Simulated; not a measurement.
# How the atoms sit in TiO₂

Anatase (TiO₂) in the tetragonal space group I4₁/amd, a = 3.778 Å and c = 9.584 Å. The picture shows the structure after relaxing cell and atoms with r²SCAN.

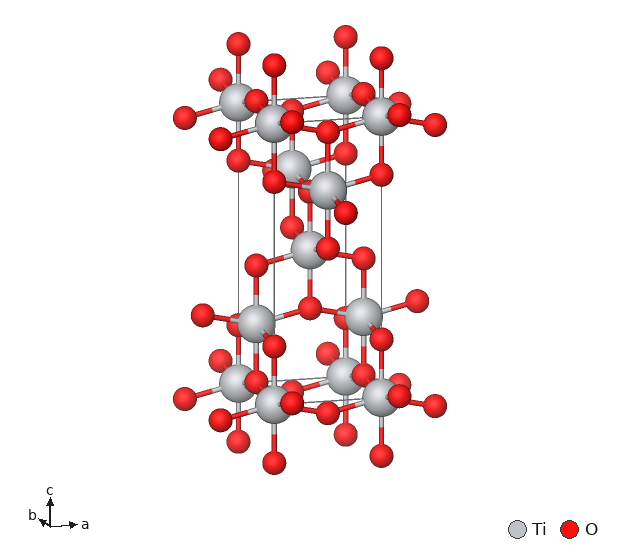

Atoms beyond the cell are drawn where they complete the neighbours of those inside.

Each Ti has six O neighbours, 1.93–1.99 Å away. Each O is bound to three Ti. The bonds link all atoms into one three-dimensional net.

The conventional cell holds 4 formula units in 136.8 Å³, which makes a density of 3.88 g/cm³.

The run (cell relaxation, r2SCAN, TiO2, 6 atoms, k-mesh 8×8×8, cutoff 520 eV) took 23 s on 4 threads of Arm Neoverse V1, shared host.
